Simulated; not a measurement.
**Run report: PI2, single-point calculation**

- system: PI2 (6 atoms in the cell)
- method: DFT, PBE, dispersion d3bj, plane waves, PAW, no spin polarisation

The structure derives from an entry of the Crystallography Open Database. Some settings of this run were made unusual or wrong on purpose. Figures and captions count atoms from 1; the log counts them from 0 in places.

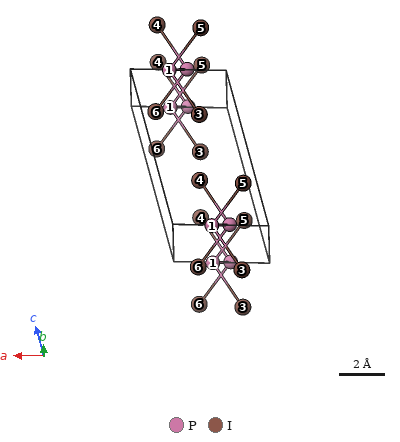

The structure (ball-and-stick view of the cell of the calculation, seen at an oblique angle; atoms are numbered from 1 in the order of the input).

### Input file
```yaml
crystal:
  lattice:
    - [4.3593918176, -0.0165769184, -0.0172815174]
    - [0.9582665057, 6.9079532621, 0.0049817252]
    - [1.9663222678, 0.8915036021, 6.9650474847]
  atoms:
    - { symbol: P, position: [0.6083574806, 0.1425784088, 0.9618359211] }
    - { symbol: P, position: [0.3916425194, 0.8574215912, 0.0381640789] }
    - { symbol: I, position: [0.4293137387, 0.227240753, 0.6580165291] }
    - { symbol: I, position: [0.5706862613, 0.772759247, 0.3419834709] }
    - { symbol: I, position: [0.1737792236, 0.3095226745, 0.1983356885] }
    - { symbol: I, position: [0.8262207764, 0.6904773255, 0.8016643115] }
basis:
  ecutwfc: 30
kpoints:
  mp_grid: { grid: [6, 4, 4] }
hamiltonian:
  xc: pbe
  dispersion: d3bj
scf:
  occupations: { method: gaussian, width: 0.02 }
  max_iter: 80
output:
  forces: true
  eigenvalues: true
  stress: true
```

Hardware: 2 threads of Arm Neoverse V1, 24 GiB of memory available, shared host.

Command:
```bash
dft run input.yaml --threads 2 --pin off --max-ram 5120MiB --backend cpu --events-out ev --progress --plain --runs-dir out
```

### Output
```
Warning: basis.ecutwfc = 30 eV is below the records' recommended 420 eV, and the density's cutoff is lower with it unless basis.ecutrho_ratio is high enough to keep the records' density cutoff: compare with a run at a higher cutoff
Engine: dft, aarch64-unknown-linux-gnu
Pseudopotentials: kind: paw
Pseudopotential: P, paw, valence charge 5, recommended cutoff 420 eV (normal), P.paw
Pseudopotential: I, paw, valence charge 17, recommended cutoff 420 eV (normal), I.paw
Functional definition: PBE
  parameter kappa = 0.804
  parameter beta = 0.06672455060314922
  exchange = pbe_x(kappa = kappa, mu = beta*pi^2/3)
  correlation = pbe_c(beta = beta)
Crystal: 6 atoms, lattice volume = 210.060 Å³
Basis set: ecut = 30 eV, 81 PW (Γ), exchange–correlation on 16×30×30 points (8 copies of the dense FFT grid, shifted against one another)
Bands: 47, of which v1, the nominal top of the filled ones, is band 39 counted from 1 (38 counted from 0)
Symmetry: 2 space group operations
Space group: P-1 (ITA 2), of the structure as read, at distance tolerance 5.9e-5 Å
k-points: 52 of 96
Non-local potential: P, projectors of the file, l = 0: 2, l = 1: 2, l = 2: 2
Non-local potential: I, projectors of the file, l = 0: 2, l = 1: 2, l = 2: 2, l = 3: 2
PAW form: soft (Blöchl's): semilocal exchange-correlation on the pseudo side does not see the compensation charge
PAW one-centre angular grid: P, 110 points (default); XC on 64 Gauss nodes
PAW one-centre angular grid: I, 590 points (default); XC on 64 Gauss nodes
Initial density: superposition of atomic densities (neutral atoms: chi_scale 0, normalization atom), corrected by the library's trained network
Initial wavefunctions: pseudopotential atomic-orbital guess
Functional: x = pbe(κ = 0.804, μ = 0.2195149727645171), c = pbe(β = 0.06672455060314922)
SCF iter   1: F=—  HF=-29273.467327 eV  |F-HF|=—  |Δ(HF+E_count)|=         —  Δρ=1.24e0  dr2=3.81e3  ethr=1.77e-3  ⟨swp⟩=1.0  Hψ=4076  notcnv=0
preconditioner: auto → LDOS  [metal: Δε(μ)=0.012 eV  Ē_g=10.278 eV  σ=0.020 eV  W_gap=0.32  n_scr=46 (ndim 8)  ℏωp=22.6 eV  f_vac=0.329  D(μ)=9.38/eV (n_scr^D=80)  β→1.0]
SCF iter   2: F=—  HF=-26373.734821 eV  |F-HF|=—  |Δ(HF+E_count)|=    2.90e3  Δρ=1.87e-1  dr2=2.44e2  ethr=1.77e-3  ⟨swp⟩=5.1  Hψ=11534  notcnv=0  defer=121
SCF iter   3: F=—  HF=-26254.899593 eV  |F-HF|=—  |Δ(HF+E_count)|=    1.19e2  Δρ=3.92e-2  dr2=7.95e0  ethr=1.77e-3  ⟨swp⟩=4.2  Hψ=6809  notcnv=0  defer=160
SCF iter   4: F=—  HF=-26251.111760 eV  |F-HF|=—  |Δ(HF+E_count)|=    3.79e0  Δρ=8.21e-3  dr2=5.73e-1  ethr=1.77e-3  ⟨swp⟩=2.6  Hψ=4428  notcnv=0  defer=164
SCF iter   5: F=—  HF=-26250.974453 eV  |F-HF|=—  |Δ(HF+E_count)|=   1.37e-1  Δρ=1.47e-3  dr2=1.90e-2  ethr=7.35e-4  ⟨swp⟩=2.2  Hψ=3516  notcnv=0  defer=161
SCF iter   6: F=—  HF=-26250.971356 eV  |F-HF|=—  |Δ(HF+E_count)|=   3.10e-3  Δρ=4.50e-4  dr2=2.50e-3  ethr=2.44e-5  ⟨swp⟩=2.3  Hψ=3720  notcnv=0  defer=164
SCF iter   7: F=—  HF=-26250.970921 eV  |F-HF|=—  |Δ(HF+E_count)|=   4.35e-4  Δρ=9.33e-5  dr2=4.15e-5  ethr=3.21e-6  ⟨swp⟩=2.0  Hψ=3149  notcnv=0  defer=164
SCF iter   8: F=—  HF=-26250.417724 eV  |F-HF|=—  |Δ(HF+E_count)|=   5.53e-1  Δρ=1.83e-4  dr2=1.50e-4  ethr=5.32e-8  ⟨swp⟩=3.1  Hψ=5360  notcnv=0  defer=164
SCF iter   9: F=—  HF=-26250.417702 eV  |F-HF|=—  |Δ(HF+E_count)|=   2.18e-5  Δρ=1.25e-4  dr2=7.61e-5  ethr=5.32e-8  ⟨swp⟩=1.0  Hψ=2295  notcnv=0  defer=164
SCF iter  10: F=—  HF=-26250.417686 eV  |F-HF|=—  |Δ(HF+E_count)|=   1.62e-5  Δρ=6.14e-5  dr2=1.82e-5  ethr=5.32e-8  ⟨swp⟩=1.2  Hψ=2293  notcnv=0  defer=164
SCF iter  11: F=—  HF=-26250.417681 eV  |F-HF|=—  |Δ(HF+E_count)|=   4.55e-6  Δρ=1.96e-5  dr2=1.78e-6  ethr=2.33e-8  ⟨swp⟩=1.2  Hψ=2295  notcnv=0  defer=164
SCF iter  12: F=-26250.417681 eV  HF=-26250.417681 eV  |F-HF|=4.49e-9  |Δ(HF+E_count)|=   4.61e-7  Δρ=1.41e-6  dr2=7.79e-9  ethr=1.28e-10  ⟨swp⟩=12.1  Hψ=10982  notcnv=0
SCF 1 converged in 12 iterations: F = -26250.417681 eV  dr2 = 7.79e-9
  greatest PAW one-centre occupation: 0.987 electrons in one spin orbital (limit 2), on the P atom at site 1 (counted from 0), in its partial waves of l = 0
```

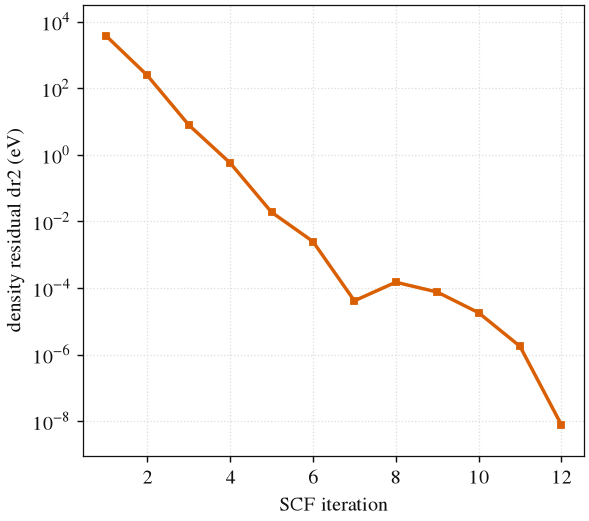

Convergence of the self-consistent field: density residual dr2 against the SCF iteration. The residual comes down, with one marked jump up, by a factor of about 4, at step 8.

```
SCF converged after 12 iterations
Free energy (F): -26250.417681 eV
Harris-Foulkes:  -26250.417681 eV  (|F-HF|=4.49e-9)
Internal energy: -26250.417101 eV  (E = F + TS)
E sigma→0 (E₀):  -26250.417391 eV
Entropy (-TS):   -0.000580 eV (-0.097 meV/atom)
Fermi energy:    18.181537 eV
--- Per-component energies (eV) ---
  E_band       = -249.436396
  E_kinetic    = 1238.193629
  E_local      = -873.772254  (includes V_loc(G=0)·N_el)
  E_nonlocal   = 33.277659
  E_hartree    = 203.063597
  E_xc         = -946.506355
  E_vxc        = -1049.030217  (∫ρ·V_xc dr)
  E_paw        = -18883.409653  (= ΣΔE_a)
  E_vpaw       = -6.034937  (= ΣTr[D̂ρ^β])
  E_aug_tail   = 1.802270  (compensation charges beyond the density's cutoff)
  E_ewald      = -7021.213687
  E_disp       = -1.852308  (pairwise vdW)
  E_smearing   = -0.000580  (= −TS)
  E_closure    = 0.000000  (closes the sum)
  Σ components = -26250.417681   (vs F -26250.417681, Δ=0.00e0)
--- Forces (eV/Å), atoms counted from 1 ---
  atom   1  P     23.57910924    -9.30668507     2.23388993
  atom   2  P    -23.57910924     9.30668507    -2.23388993
  atom   3  I    -12.57892136     3.27121001   -20.61662999
  atom   4  I     12.57892136    -3.27121001    20.61662999
  atom   5  I    -10.13205759    11.99537046    18.19354861
  atom   6  I     10.13205759   -11.99537046   -18.19354861
  max |Σ_I F_I| component: 0.00e0 eV/Å
--- Stress (GPa, compression-positive) ---
    -1288.691745     -21.055252       7.129601
      -21.055252   -1313.493678      26.837351
        7.129601      26.837351   -1236.620900
  P = ⅓ Tr σ = -1279.6021 GPa (-12796.021 kbar)
--- Band table (eV; the first three rows and the last of 52) ---
  k-point 0: bands = ["-56.1355", "-54.1068", "-49.2035", "-47.8582", "-28.2500", "-27.3829", "-25.5885", "-24.9210", "-22.4013", "-21.4948", "-18.6148", "-18.0340", "-15.6640", "-15.4722", "-14.1064", "-13.5579", "3.7859", "6.1671", "8.3396", "8.8587", "10.5952", "10.8442", "10.8647", "12.3179", "13.0568", "13.2818", "14.2725", "14.4824", "14.7274", "14.9662", "15.1299", "15.6495", "15.8818", "16.2925", "16.3386", "16.9191", "17.4079", "17.4860", "17.8619", "18.2471", "18.6689", "19.4350", "20.4024", "22.1361", "22.1823", "23.4722", "24.5393"]
  k-point 1: bands = ["-51.4243", "-48.8410", "-46.8451", "-45.1633", "-26.0070", "-22.2190", "-20.6093", "-19.7676", "-19.1333", "-18.5939", "-17.4574", "-15.8785", "-14.3848", "-13.9007", "-12.7614", "-11.9253", "4.3387", "6.6702", "10.1820", "10.6436", "11.3575", "12.5283", "13.0363", "13.5547", "14.1181", "14.3889", "14.8517", "15.0837", "15.3312", "15.9249", "16.2512", "16.5211", "16.9453", "17.3647", "17.5364", "17.6167", "17.6654", "18.3645", "18.5720", "18.8970", "19.2636", "20.0509", "21.3857", "22.4807", "24.2152", "24.6306", "24.7537"]
  k-point 2: bands = ["-53.1787", "-47.9325", "-47.7655", "-46.4214", "-27.8754", "-23.0301", "-21.8421", "-19.4800", "-18.6836", "-18.4242", "-17.5844", "-16.4572", "-15.4426", "-13.8722", "-12.7477", "-11.7362", "3.9929", "6.6167", "9.1303", "10.4374", "11.0395", "12.8707", "12.9055", "13.5578", "13.6088", "14.2728", "14.4760", "14.8149", "15.1580", "15.3836", "15.5611", "15.9356", "16.8241", "17.2150", "17.5201", "17.8339", "18.0149", "18.5369", "18.5883", "19.2291", "19.3437", "19.6826", "21.1740", "21.3822", "22.8966", "24.0432", "24.4377"]
  k-point 51: bands = ["-52.8054", "-52.2174", "-50.7552", "-50.0394", "-26.2809", "-25.9383", "-24.9409", "-22.2488", "-21.8406", "-19.9282", "-19.4213", "-18.3734", "-18.1113", "-16.7264", "-14.7687", "-14.4970", "4.2925", "6.0791", "8.2769", "11.0033", "11.2858", "11.6125", "12.2404", "12.8931", "13.3927", "13.3962", "13.6949", "14.3885", "15.3163", "15.4917", "15.4982", "15.7859", "16.1724", "16.3218", "16.8134", "17.3738", "17.4044", "17.5472", "17.8739", "17.9103", "18.2423", "19.3981", "20.1195", "22.1162", "22.3668", "24.0728", "24.5709"]
```

### Outcome

| quantity | value |
| --- | --- |
| outcome | converged |
| space group (tolerance 0.01 Å) | P-1 (2) |
| electrons treated | 78 |
| free energy | −26250.4177 eV |
| Fermi energy | 18.182 eV |
| gap on the k-point mesh | none (metallic) |
| pressure | −1279.60 GPa |
| largest force (length of the vector) | 25.448 eV/Å |
| wall time | 1.3 s (CPU time 2.5 s) |
| peak memory | 0.27 GiB |

### What went wrong

This input holds a deliberate fault: a cutoff far too low (`basis.ecutwfc`). The plane-wave basis is far from complete, so energies, forces and above all the stress are wrong. The program still converged, but the numbers can't be taken as results for the intended system. Warnings of the run: the cutoff is below the recommended one.
